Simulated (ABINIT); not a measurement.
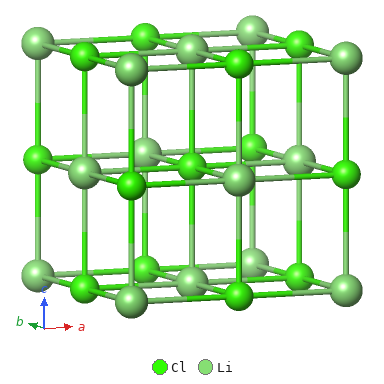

System: LiCl, space group Fm-3m (No. 225). The picture shows the conventional cell.

Input file:
```
# Datasets: one volume each
ndtset 7
getwfk -1
scalecart1 3*0.9795861087
scalecart2 3*0.9864848297
scalecart3 3*0.9932883884
scalecart4 3*1.0000000000
scalecart5 3*1.0066227096
scalecart6 3*1.0131594038
scalecart7 3*1.0196128224

# Pseudopotentials
pp_dirpath "./"
pseudos "Cl.upf, Li.upf"

# Structure
acell 3*1.0
rprim
     0.0000000000     4.8467128727     4.8467128727
     4.8467128727     0.0000000000     4.8467128727
     4.8467128727     4.8467128727     0.0000000000
ntypat 2
znucl 17 3
natom 2
typat 1 2
xred
     0.5000000000     0.5000000000     0.5000000000
     0.0000000000     0.0000000000     0.0000000000

# Plane-wave basis
ecut 37.0

# k points
kptopt 1
ngkpt 9 9 9
nshiftk 1
shiftk 0.0 0.0 0.0

# Exchange and correlation
ixc 11

# Bands and occupations
nband 9
occopt 3
tsmear 0.00183747

# SCF cycle
nstep 100
tolvrs 1.0e-10

# Output
iomode 3
prtwf 1
prtden 0
prteig 0
prtebands 0
```

Run as:
```bash
abinit run.abi > log 2>&1
```

Calculation (ABINIT 10.8.3): plane-wave DFT, no spin polarisation; energies at scaled volumes of the given cell, shape and fractions fixed, counted from the fit's minimum, third-order Birch-Murnaghan fit. Level: PBE.

- k mesh: 9×9×9
- occupations: Fermi–Dirac
- smearing width: 0.05 eV
- potentials: PseudoDojo NC SR PBE v0.5 standard
- wave cutoff: 1007 eV

Describe the result: the energy and pressure against volume. The volume takes the values 15.86, 16.20, 16.53, 16.87, 17.21, 17.55, 17.88 Å³/atom.

A third-order Birch–Murnaghan fit gives V0 = 17.08 Å³/atom, B0 = 31.7 GPa and B′ = 4.3. The energy is 9.81 meV/atom at volume 15.86 Å³/atom and 3.48 meV/atom at 17.88 Å³/atom; the lowest computed point is at volume 17.21 Å³/atom (0.10 meV/atom), and no other minimum shows. The pressure falls from 2.74 GPa at volume 15.86 Å³/atom to −1.34 GPa at 17.88 Å³/atom, and changes sign near 17.07 Å³/atom.

| volume (Å³/atom) | energy (meV/atom) | pressure (GPa) |
| --- | --- | --- |
| 15.86 | 9.81 | 2.74 |
| 16.20 | 4.94 | 1.87 |
| 16.53 | 1.81 | 1.09 |
| 16.87 | 0.25 | 0.38 |
| 17.21 | 0.10 | −0.25 |
| 17.55 | 1.22 | −0.82 |
| 17.88 | 3.48 | −1.34 |

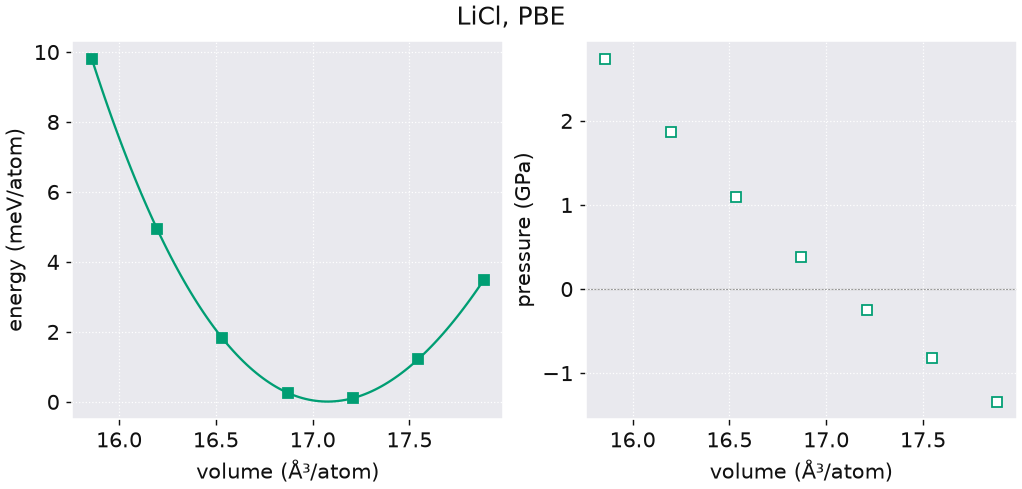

Note: pressures at fixed basis lie under the slope of the energies.

The PBE equation of state behind this (2 atoms in its input) took 2.3 min of wall time on one thread of Arm Neoverse V1. The host was shared with other jobs.
